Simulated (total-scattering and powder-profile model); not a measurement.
# Distances between atoms in Li₂S: the function G(r)

Li₂S, cubic, space group Fm3̄m (No. 225); a = 5.689 Å. The reduced pair distribution function G(r) below was computed from this structure for X-rays, with data up to Q = 27 Å⁻¹.

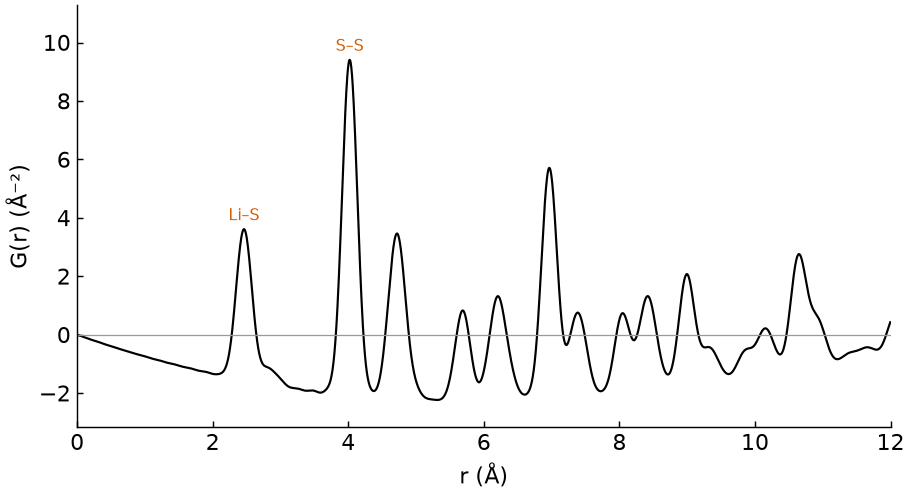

The first peak, at 2.46 Å, comes from Li–S pairs: in the structure Li has four S neighbours at 2.46 Å. Next come Li–Li pairs at 2.84 Å. The crystal is a sphere 16 Å across. Pairs farther apart than that don't exist, so G(r) dies out towards it. With X-rays a pair counts by the product of its electrons: S–S weighs 28 times as much as Li–Li.
